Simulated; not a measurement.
# Geometry relaxation of B2H2F2

System: B2H2F2, SMILES FBBF.
Method: RKS PBE-D4/def2-SVP.

The geometry: force-field start. Figures and captions count atoms from 1; the log counts them from 0 in places.

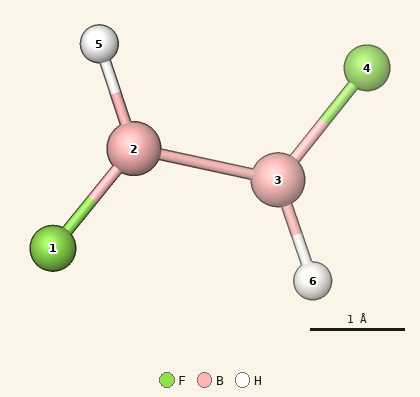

Figure 1. The structure as given in the input (ball-and-stick view, seen at a tilt; atoms are numbered from 1 in the order of the input).

**Input**
```yaml
crystal:
  periodic: [false, false, false]
  atoms:
    - {symbol: F, position_ang: [-1.474100, 0.950900, -0.809700]}
    - {symbol: B, position_ang: [-0.184800, 0.716200, -0.364400]}
    - {symbol: B, position_ang: [0.133000, -0.729900, 0.342800]}
    - {symbol: F, position_ang: [1.581400, -0.997400, 0.811000]}
    - {symbol: H, position_ang: [0.670500, 1.520500, -0.520600]}
    - {symbol: H, position_ang: [-0.684000, -1.524200, 0.494800]}
basis:
  gaussian: {orbitals: def2-SVP}
hamiltonian: {xc: pbe, dispersion: d4}
relax: {f_tol: 0.03, max_steps: 200}
```

Run on 2 threads of Arm Neoverse V2, 23 GiB of memory available, shared host.

Launch command:
```bash
dft run in.yaml --threads 2 --pin off --events-out ev --progress --plain --max-ram 4352MiB
```

**Output**
```
Functional definition: PBE
  name "PBE"
  cite "Perdew, Burke & Ernzerhof, Phys. Rev. Lett. 77, 3865 (1996) doi:10.1103/PhysRevLett.77.3865"
  parent pbe
  parameter kappa = 0.804
  parameter beta = 0.06672455060314922
  exchange = pbe_x(kappa = kappa, mu = beta*pi^2/3)
  correlation = pbe_c(beta = beta)
720 factors; their error is unknown
mean field evaluation 1: about -6805.1277 eV, gradient 2.8e1 eV
mean field evaluation 2: about -6803.0054 eV, gradient 5.0e1 eV
mean field evaluation 4: about -6806.7689 eV, gradient 3.0e0 eV
mean field evaluation 8: about -6806.7852 eV, gradient 2.3e-1 eV
mean field evaluation 16: about -6806.7537 eV, gradient 3.9e-5 eV
mean field -6806.75374949 eV, -250.1435865102 hartree, gradient 3.9e-5 eV, S^2 0.000000; 0 other end points of the search recorded, 0 dependent functions left out
the calculation of the forces begins
reference -6806.75377906 eV, -250.1435875969 hartree; 15, 15 occupied and 51, 51 virtual orbitals, 720 factors
relax step   1: F+E_penalty+E_count = -6806.81800787 eV  Δ(F+E_penalty+E_count) = +0.000e0 eV  max|allowed force component| = 5.177e0 eV/Å  Δτ_max = 0.0000 Å  (25 SCF iters, accepted)
these checks for a lower state are left out or cut short: starts, cluster_reference, orbital_swaps, neighbouring_geometries, increment
720 factors; their error is unknown
mean field -6807.46114482 eV, -250.1695828092 hartree, gradient 1.7e-5 eV, S^2 0.000000; 0 other end points of the search recorded, 0 dependent functions left out
the calculation of the forces begins
reference -6807.46117495 eV, -250.1695839165 hartree; 15, 15 occupied and 51, 51 virtual orbitals, 720 factors
relax step   2: F+E_penalty+E_count = -6807.52539541 eV  Δ(F+E_penalty+E_count) = -7.074e-1 eV  max|allowed force component| = 3.183e0 eV/Å  Δτ_max = 0.1694 Å  (28 SCF iters, accepted)
these checks for a lower state are left out or cut short: starts, cluster_reference, orbital_swaps, neighbouring_geometries, increment
720 factors; their error is unknown
mean field -6807.64184794 eV, -250.1762235265 hartree, gradient 5.9e-6 eV, S^2 0.000000; 0 other end points of the search recorded, 0 dependent functions left out
the calculation of the forces begins
reference -6807.64187868 eV, -250.1762246561 hartree; 15, 15 occupied and 51, 51 virtual orbitals, 720 factors
relax step   3: F+E_penalty+E_count = -6807.70618828 eV  Δ(F+E_penalty+E_count) = -1.808e-1 eV  max|allowed force component| = 3.188e-1 eV/Å  Δτ_max = 0.0663 Å  (27 SCF iters, accepted)
these checks for a lower state are left out or cut short: starts, cluster_reference, orbital_swaps, neighbouring_geometries, increment
720 factors; their error is unknown
mean field evaluation 32: about -6807.6800 eV, gradient 8.0e-3 eV
mean field -6807.64628173 eV, -250.1763864651 hartree, gradient 1.3e-5 eV, S^2 0.000000; 0 other end points of the search recorded, 0 dependent functions left out
the calculation of the forces begins
reference -6807.64631245 eV, -250.1763875942 hartree; 15, 15 occupied and 51, 51 virtual orbitals, 720 factors
relax step   4: F+E_penalty+E_count = -6807.71070469 eV  Δ(F+E_penalty+E_count) = -4.516e-3 eV  max|allowed force component| = 5.960e-2 eV/Å  Δτ_max = 0.0157 Å  (25 SCF iters, accepted)
these checks for a lower state are left out or cut short: starts, cluster_reference, orbital_swaps, neighbouring_geometries, increment
720 factors; their error is unknown
mean field -6807.64660990 eV, -250.1763985251 hartree, gradient 1.1e-5 eV, S^2 0.000000; 0 other end points of the search recorded, 0 dependent functions left out
the calculation of the forces begins
reference -6807.64664061 eV, -250.1763996538 hartree; 15, 15 occupied and 51, 51 virtual orbitals, 720 factors
relax step   5: F+E_penalty+E_count = -6807.71103632 eV  Δ(F+E_penalty+E_count) = -3.316e-4 eV  max|allowed force component| = 1.073e-2 eV/Å  Δτ_max = 0.0067 Å  (26 SCF iters, accepted)
```

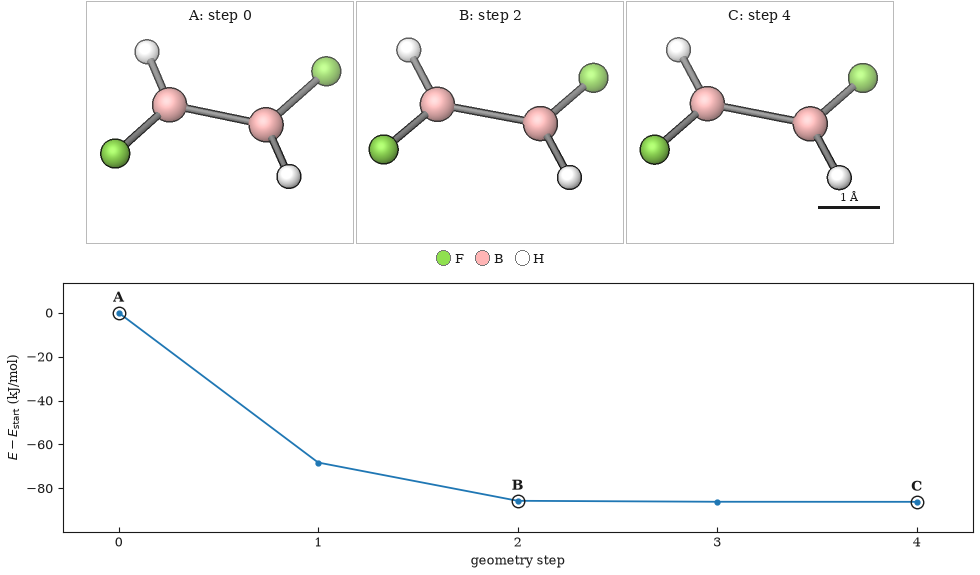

Figure 2. Frames of the relaxation (ball-and-stick view, seen at a tilt) above the curves, on which the letters mark them (the first geometry is step 0 here and step 1 in the log).

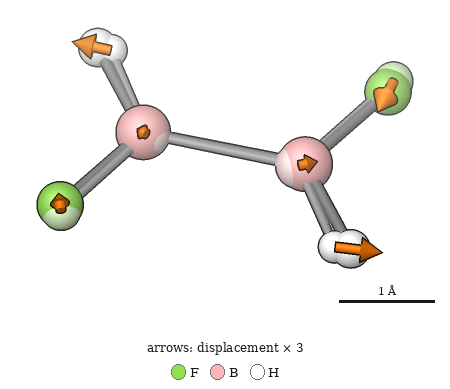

Figure 3. Start (faint) and end (solid) with the displacements as orange arrows, magnified 3 times (ball-and-stick view, seen at a tilt). The two geometries are laid on each other by the best rigid fit. The largest move after the best rigid fit is that of H6, 0.17 Å. Largest moves by element: H 0.17 Å, F 0.16 Å, B 0.07 Å. Among the contacts that change: B3–F4 1.546 → 1.334 Å, B2–B3 1.641 → 1.746 Å, B3–H6 1.150 → 1.225 Å, F1–B2 1.384 → 1.334 Å. Among the angles that change: F1–B2–H5 121.0° → 116.0°, F4–B3–H6 120.4° → 116.0°, B3–B2–H5 121.0° → 125.2°. The energy falls by 86.2 kJ/mol in 4 geometry steps. The largest force component goes from 5.2 to 0.011 eV/Å. (Atoms are counted from 1 in the order of the input.)

```
720 factors; their error is unknown
mean field -6807.64660990 eV, -250.1763985251 hartree, gradient 1.1e-5 eV, S^2 0.000000; 1 other end points of the search recorded, 0 dependent functions left out
the calculation of the forces begins
reference -6807.64664061 eV, -250.1763996538 hartree; 15, 15 occupied and 51, 51 virtual orbitals, 720 factors
Total energy: -6807.71106703 eV, -250.1787672812 hartree
Atom 0 at    -1.411075     0.996510    -0.807009 Å, force     0.000322     0.001115    -0.000591 eV/Å
Atom 1 at    -0.167377     0.754971    -0.389268 Å, force     0.000470    -0.001872     0.003973 eV/Å
Atom 2 at     0.180207    -0.775996     0.375110 Å, force     0.000574     0.000964    -0.010732 eV/Å
Atom 3 at     1.425687    -1.017224     0.787640 Å, force     0.001361    -0.002302     0.004667 eV/Å
Atom 4 at     0.646968     1.649176    -0.582091 Å, force    -0.001823     0.002381    -0.001409 eV/Å
Atom 5 at    -0.632410    -1.671337     0.569518 Å, force    -0.000904    -0.000285     0.004092 eV/Å
Dipole moment:    -0.000341     0.000036     0.000731 e Å
```

**Trajectory as extended XYZ (Å, eV, eV/Å), 5 frames, from step=1 to step=5**
```
6
Properties=species:S:1:pos:R:3:forces:R:3 step=1 energy=-6806.81801
F    -1.4741    0.9509   -0.8097    1.7290  -0.1201   0.5474
B    -0.1848    0.7162   -0.3644   -1.8380   1.0565  -1.0651
B     0.1330   -0.7299    0.3428    5.1767  -0.8483   1.6939
F     1.5814   -0.9974    0.8110   -4.5314   0.6482  -1.3921
H     0.6705    1.5205   -0.5206    0.2586   0.9420  -0.3134
H    -0.6840   -1.5242    0.4948   -0.7949  -1.6782   0.5294
6
Properties=species:S:1:pos:R:3:forces:R:3 step=2 energy=-6807.52539
F    -1.4278    0.9978   -0.7884    0.8521  -0.0610   0.0623
B    -0.1480    0.7368   -0.4158   -1.2793   0.4810  -0.0190
B     0.1273   -0.7601    0.3592    3.1826  -0.7114   0.7945
F     1.4648   -0.9999    0.7982   -2.5969   0.4243  -0.7703
H     0.6584    1.6314   -0.5635    0.1183   0.0847  -0.1716
H    -0.6326   -1.6699    0.5643   -0.2767  -0.2175   0.1041
6
Properties=species:S:1:pos:R:3:forces:R:3 step=3 energy=-6807.70619
F    -1.4153    1.0123   -0.8130   -0.0569  -0.1043   0.0377
B    -0.1798    0.7491   -0.3898    0.3188   0.2555  -0.0624
B     0.1903   -0.7754    0.3727   -0.2994  -0.1631   0.0422
F     1.4288   -1.0233    0.7946    0.0751   0.0715  -0.0260
H     0.6460    1.6436   -0.5810   -0.0930  -0.0934   0.0253
H    -0.6280   -1.6703    0.5704    0.0554   0.0339  -0.0168
6
Properties=species:S:1:pos:R:3:forces:R:3 step=4 energy=-6807.71071
F    -1.4091    0.9978   -0.8133   -0.0122  -0.0017   0.0126
B    -0.1694    0.7557   -0.3847    0.0246   0.0497  -0.0571
B     0.1768   -0.7746    0.3765    0.0572  -0.0596   0.0339
F     1.4259   -1.0168    0.7820   -0.0386   0.0145  -0.0098
H     0.6482    1.6490   -0.5804   -0.0246  -0.0269   0.0245
H    -0.6303   -1.6751    0.5738   -0.0064   0.0240  -0.0042
6
Properties=species:S:1:pos:R:3:forces:R:3 step=5 energy=-6807.71104
F    -1.4111    0.9965   -0.8070    0.0003   0.0011  -0.0006
B    -0.1674    0.7550   -0.3893    0.0005  -0.0019   0.0040
B     0.1802   -0.7760    0.3751    0.0006   0.0010  -0.0107
F     1.4257   -1.0172    0.7876    0.0014  -0.0023   0.0047
H     0.6470    1.6492   -0.5821   -0.0018   0.0024  -0.0014
H    -0.6324   -1.6713    0.5695   -0.0009  -0.0003   0.0041
```

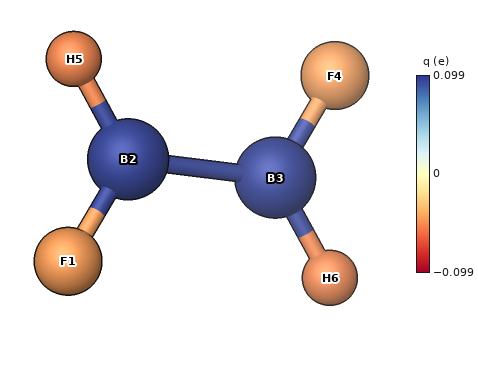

Figure 4. Mulliken charges, as the colour of each atom (ball-and-stick view, seen at a tilt; atoms are numbered from 1 in the order of the input). By element: F −0.04, B +0.09 and H −0.05 e.

**Summary**

```tsv
quantity	value
outcome	converged
total energy	−6807.7111 eV
mean-field energy	−6807.6466 eV
dispersion energy	−0.0644 eV
SCF solution under orbital rotations	stable
largest force (length of the vector) at the end	0.011 eV/Å
dipole moment	0.00 D
wall time	3.7 s (CPU time 6.8 s)
peak memory	0.11 GiB
```
